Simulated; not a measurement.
# B2F4: single points with varied inputs

How do the results and run time of B2F4 respond when the settings are drawn wide?

The runs use an electronic-structure code, Gaussian basis; the settings change from run to run.

## (1) The geometry

The geometry comes from an earlier relaxation with PBE0-D4 in a triple-zeta def2 set; it is a stationary point.

SMILES `FB(F)B(F)F`, 6 atoms, charge 0, spin multiplicity 1.

Atoms are counted from 1 here; the program's logs count them from 0.

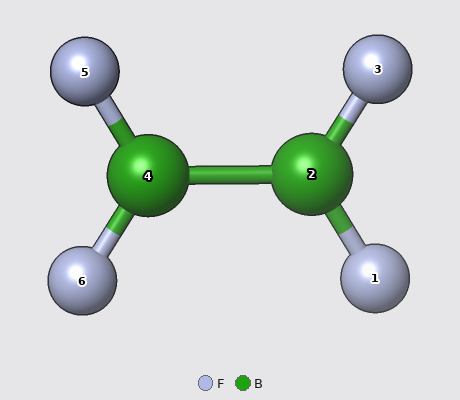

The geometry (fluorine light blue, boron green); atoms are numbered from 1 in the order of the file.

## (2) CAM-B3LYP/cc-pVTZ-DK

Set apart from the defaults: multiplicity 3, atoms shaken by 0.15 Å, density fitting with def2-universal-jkfit.

in.yaml

```yaml
crystal:
  periodic: [false, false, false]
  atoms:
    - {symbol: F, position_ang: [0.646424, -0.578934, 1.861545]}
    - {symbol: B, position_ang: [0.274715, -0.957230, 0.327713]}
    - {symbol: F, position_ang: [0.801627, -2.271831, -0.200977]}
    - {symbol: B, position_ang: [-0.577027, 0.598768, -0.452682]}
    - {symbol: F, position_ang: [-0.775033, 0.743899, -1.520952]}
    - {symbol: F, position_ang: [-0.461186, 1.925625, 0.553329]}
basis:
  gaussian: {orbitals: cc-pVTZ-DK, fitting: {mean_field: def2-universal-jkfit}}
magnetization: {spin_polarized: true, initial_magnetization: 2}
hamiltonian: {xc: {name: CAM-B3LYP}}
output: {forces: true}
```

Started as:

```console
> dft run in.yaml --threads 4 --pin off --events-out ev --progress --plain --max-ram 10444MiB
```

Output:

```text
Functional definition: CAM-B3LYP
  name "CAM-B3LYP"
  cite "Yanai, Tew & Handy, Chem. Phys. Lett. 393, 51 (2004) doi:10.1016/j.cplett.2004.06.011"
  cite "Iikura, Tsuneda, Yanai & Hirao, J. Chem. Phys. 115, 3540 (2001) doi:10.1063/1.1383587"
  cite "Becke, Phys. Rev. A 38, 3098 (1988) doi:10.1103/PhysRevA.38.3098"
  cite "Lee, Yang & Parr, Phys. Rev. B 37, 785 (1988) doi:10.1103/PhysRevB.37.785"
  cite "Vosko, Wilk & Nusair, Can. J. Phys. 58, 1200 (1980) doi:10.1139/p80-159"
  parameter alpha = 0.19
  parameter beta = 0.46
  parameter omega = 0.33/bohr
  parameter ac = 0.81
  # Exact exchange under (alpha + beta erf(omega r))/r, Becke's under what is left of 1/r.
  exchange = (1 - alpha - beta)*b88_x + beta*b88_x_sr(omega) + alpha*exact_x + beta*exact_x_lr(omega)
  correlation = (1 - ac)*vwn5_c + ac*lyp_c
458 factors; integrals over basis functions are off by at most 9.0e-1 eV
458 factors; integrals over basis functions are off by at most 1.6e-6 eV
mean field evaluation 1: about -12223.3354 eV, gradient 3.8e1 eV
mean field evaluation 2: about -12217.2967 eV, gradient 6.1e1 eV
mean field evaluation 4: about -12227.7843 eV, gradient 2.7e0 eV
mean field evaluation 8: about -12227.8272 eV, gradient 2.3e-1 eV
mean field evaluation 16: about -12227.8291 eV, gradient 2.2e-3 eV
mean field -12227.82912349 eV, -449.3644319681 hartree, gradient 3.4e-5 eV, S^2 2.006348; 0 other end points of the search recorded, 0 dependent functions left out
the calculation of the forces begins
reference -12227.82923160 eV, -449.3644359409 hartree; 24, 22 occupied and 156, 158 virtual orbitals, 458 factors
Total energy: -12227.82923160 eV, -449.3644359409 hartree
Relativity: scalar
Atom 0 at     0.646424    -0.578934     1.861545 Å, force    -1.541965    -1.113510    -5.135956 eV/Å
Atom 1 at     0.274715    -0.957230     0.327713 Å, force     2.995965    -1.823428     3.173214 eV/Å
Atom 2 at     0.801627    -2.271831    -0.200977 Å, force    -2.350448     4.773733     1.448336 eV/Å
Atom 3 at    -0.577027     0.598768    -0.452682 Å, force     4.922937     0.787695    20.710401 eV/Å
Atom 4 at    -0.775033     0.743899    -1.520952 Å, force    -3.556402     1.912776   -17.294567 eV/Å
Atom 5 at    -0.461186     1.925625     0.553329 Å, force    -0.470087    -4.537265    -2.901429 eV/Å
Dipole moment:    -0.354258     0.050901    -0.626646 e Å
```

It took 3.3 s on 4 threads of Arm Neoverse V1, shared host; peak memory 0.41 GiB.

Largest force 21.302 eV/Å, dipole 3.47 D, ⟨S²⟩ 2.006.

## (3) BLYP/6-31G

This run has atoms shaken by 0.03 Å, D3(BJ) dispersion.

in.yaml

```yaml
crystal:
  periodic: [false, false, false]
  atoms:
    - {symbol: F, position_ang: [0.795023, -0.641097, 1.646655]}
    - {symbol: B, position_ang: [0.290669, -0.679674, 0.386535]}
    - {symbol: F, position_ang: [0.304052, -1.843125, -0.185749]}
    - {symbol: B, position_ang: [-0.208793, 0.708640, -0.352014]}
    - {symbol: F, position_ang: [-0.778744, 0.632700, -1.619117]}
    - {symbol: F, position_ang: [-0.276073, 1.871882, 0.247335]}
basis:
  gaussian: {orbitals: 6-31G}
hamiltonian: {xc: {name: BLYP}, dispersion: d3bj}
output: {forces: true}
```

The command is unchanged.

Output:

```text
Functional definition: BLYP
  name "BLYP"
  cite "Becke, Phys. Rev. A 38, 3098 (1988) doi:10.1103/PhysRevA.38.3098"
  cite "Lee, Yang & Parr, Phys. Rev. B 37, 785 (1988) doi:10.1103/PhysRevB.37.785"
  parameter beta = 0.0042
  parameter a = 0.04918
  parameter b = 0.132
  parameter c = 0.2533
  parameter d = 0.349
  exchange = b88_x(beta = beta)
  correlation = lyp_c(a = a, b = b, c = c, d = d)
696 factors; their error is unknown
mean field evaluation 1: about -12217.9494 eV, gradient 5.0e1 eV
mean field evaluation 2: about -12205.4748 eV, gradient 1.0e2 eV
mean field evaluation 4: about -12221.5588 eV, gradient 4.9e0 eV
mean field evaluation 8: about -12221.5329 eV, gradient 9.2e-2 eV
mean field -12221.53287494 eV, -449.1330491014 hartree, gradient 4.6e-5 eV, S^2 0.000000; 0 other end points of the search recorded, 0 dependent functions left out
the calculation of the forces begins
reference -12221.53309116 eV, -449.1330570476 hartree; 23, 23 occupied and 31, 31 virtual orbitals, 696 factors
Total energy: -12221.69537269 eV, -449.1390207837 hartree
Atom 0 at     0.795023    -0.641097     1.646655 Å, force     0.200851     0.135094     0.870141 eV/Å
Atom 1 at     0.290669    -0.679674     0.386535 Å, force     0.594916     1.989395     1.237949 eV/Å
Atom 2 at     0.304052    -1.843125    -0.185749 Å, force    -0.158440    -2.970944    -1.616421 eV/Å
Atom 3 at    -0.208793     0.708640    -0.352014 Å, force    -1.085209    -1.521885    -1.857965 eV/Å
Atom 4 at    -0.778744     0.632700    -1.619117 Å, force     0.352132     0.108118     0.288868 eV/Å
Atom 5 at    -0.276073     1.871882     0.247335 Å, force     0.095750     2.260222     1.077428 eV/Å
Dipole moment:     0.031156     0.006734     0.007262 e Å
```

Run time: 0.4 s. Hardware: 4 threads of Arm Neoverse V1, shared host.

Largest force 3.386 eV/Å, dipole 0.16 D.

## (4) r2SCANh/def2-SVP

This run has high accuracy.

in.yaml

```yaml
crystal:
  periodic: [false, false, false]
  atoms:
    - {symbol: F, position_ang: [0.765018, -0.675846, 1.618136]}
    - {symbol: B, position_ang: [0.289071, -0.713932, 0.392576]}
    - {symbol: F, position_ang: [0.270725, -1.882105, -0.211586]}
    - {symbol: B, position_ang: [-0.289083, 0.713934, -0.392576]}
    - {symbol: F, position_ang: [-0.767242, 0.675429, -1.617263]}
    - {symbol: F, position_ang: [-0.268490, 1.882530, 0.210693]}
basis:
  gaussian: {orbitals: def2-SVP}
hamiltonian: {xc: {name: r2SCANh}}
accuracy: high
output: {forces: true}
```

Launched as before.

Output:

```text
Functional definition: r2SCANh
  name "r2SCANh"
  cite "Bursch, Neugebauer, Ehlert & Grimme, J. Chem. Phys. 156, 134105 (2022) doi:10.1063/5.0086040"
  cite "Furness, Kaplan, Ning, Perdew & Sun, J. Phys. Chem. Lett. 11, 8208 (2020) doi:10.1021/acs.jpclett.0c02405"
  cite "Furness, Kaplan, Ning, Perdew & Sun, J. Phys. Chem. Lett. 11, 9248 (2020) doi:10.1021/acs.jpclett.0c03077"
  parent r2scan
  parameter a = 0.1
  parameter k0 = 0.174
  parameter k1 = 0.065
  parameter a1 = 4.9479
  exchange = (1 - a)*r2scan_x(k0 = k0, k1 = k1, a1 = a1) + a*exact_x
  correlation = r2scan_c
1808 factors; integrals over basis functions are off by at most 3.5e-9 eV
mean field evaluation 1: about -12208.0106 eV, gradient 4.2e1 eV
mean field evaluation 2: about -12205.1315 eV, gradient 6.1e1 eV
mean field evaluation 4: about -12210.5242 eV, gradient 2.7e-1 eV
mean field evaluation 8: about -12210.6026 eV, gradient 8.8e-3 eV
mean field evaluation 16: about -12210.6026 eV, gradient 6.1e-7 eV
mean field -12210.60264617 eV, -448.7313706029 hartree, gradient 1.5e-8 eV, S^2 0.000000; 0 other end points of the search recorded, 0 dependent functions left out
the calculation of the forces begins
reference -12210.60264681 eV, -448.7313706266 hartree; 23, 23 occupied and 61, 61 virtual orbitals, 1808 factors
Total energy: -12210.60264681 eV, -448.7313706266 hartree
Atom 0 at     0.765018    -0.675846     1.618136 Å, force     0.033594    -0.013832     0.078554 eV/Å
Atom 1 at     0.289071    -0.713932     0.392576 Å, force    -0.064383     0.159085    -0.087501 eV/Å
Atom 2 at     0.270725    -1.882105    -0.211586 Å, force     0.005382    -0.082519    -0.025563 eV/Å
Atom 3 at    -0.289083     0.713934    -0.392576 Å, force     0.064452    -0.159072     0.087474 eV/Å
Atom 4 at    -0.767242     0.675429    -1.617263 Å, force    -0.033677     0.013817    -0.078521 eV/Å
Atom 5 at    -0.268490     1.882530     0.210693 Å, force    -0.005368     0.082521     0.025558 eV/Å
Dipole moment:    -0.000008    -0.000002     0.000003 e Å
```

It took 3.8 s on 4 threads of Arm Neoverse V1, shared host; peak memory 0.31 GiB.

Largest force 0.193 eV/Å, dipole 0.00 D.

## (5) PBE-QIDH/pcseg-2

Options: a grid of angular degree 23, the search for lower states set to full.

in.yaml: that of step 4 with these lines changed.

```diff
@@ -10,5 +10,5 @@
 basis:
-  gaussian: {orbitals: def2-SVP}
-hamiltonian: {xc: {name: r2SCANh}}
-accuracy: high
+  gaussian: {orbitals: pcseg-2, final_grid: {core_spheres: 8, valence_spheres: 7, degree: 23}}
+hamiltonian: {xc: {name: PBE-QIDH}}
+scf: {lower_state_search: full}
 output: {forces: true}
```

Launched as before.

Output:

```text
Functional definition: PBE-QIDH
  name "PBE-QIDH"
  cite "Brémond, Sancho-García, Pérez-Jiménez & Adamo, J. Chem. Phys. 141, 031101 (2014) doi:10.1063/1.4890314"
  cite "Perdew, Burke & Ernzerhof, Phys. Rev. Lett. 77, 3865 (1996) doi:10.1103/PhysRevLett.77.3865"
  parameter a = 3^(-1/3)
  parameter c = 1/3
  exchange = (1 - a)*pbe_x + a*exact_x
  correlation = (1 - c)*pbe_c + c*(mp2_os + mp2_ss)
1115 factors; integrals over basis functions are off by at most 1.4e-3 eV
mean field evaluation 1: about -12202.5655 eV, gradient 4.6e1 eV
mean field evaluation 2: about -12202.6063 eV, gradient 4.6e1 eV
mean field evaluation 4: about -12205.7573 eV, gradient 1.7e0 eV
mean field evaluation 8: about -12205.7711 eV, gradient 4.4e-2 eV
mean field evaluation 16: about -12205.7711 eV, gradient 6.1e-6 eV
mean field -12205.77106145 eV, -448.5538131394 hartree, gradient 6.0e-6 eV, S^2 0.000000; 0 other end points of the search recorded, 0 dependent functions left out
6 core orbitals not correlated: weight in the atoms' cores, before any rotation towards them, 1.000 or more for the frozen orbitals, at most 0.000 for the correlated occupied ones
reference -12205.77107366 eV, -448.5538135883 hartree; 17, 17 occupied and 157, 157 virtual orbitals, 1115 factors
second order -34.35092339 eV of doubles, -0.00000000 eV of singles
the calculation of the forces begins
Total energy: -12217.22138146 eV, -448.9746046385 hartree
Atom 0 at     0.765018    -0.675846     1.618136 Å, force    -0.123063    -0.006138    -0.315032 eV/Å
Atom 1 at     0.289071    -0.713932     0.392576 Å, force     0.090591    -0.223635     0.122946 eV/Å
Atom 2 at     0.270725    -1.882105    -0.211586 Å, force     0.003225     0.301992     0.152361 eV/Å
Atom 3 at    -0.289083     0.713934    -0.392576 Å, force    -0.090508     0.223651    -0.122979 eV/Å
Atom 4 at    -0.767242     0.675429    -1.617263 Å, force     0.123572     0.006234     0.314831 eV/Å
Atom 5 at    -0.268490     1.882530     0.210693 Å, force    -0.003817    -0.302103    -0.152127 eV/Å
Dipole moment:    -0.000009    -0.000002     0.000004 e Å
```

It took 4.3 s on 4 threads of Arm Neoverse V1, shared host; peak memory 0.57 GiB.

Largest force 0.338 eV/Å, dipole 0.00 D.

(Continued in part 2 of 2.)
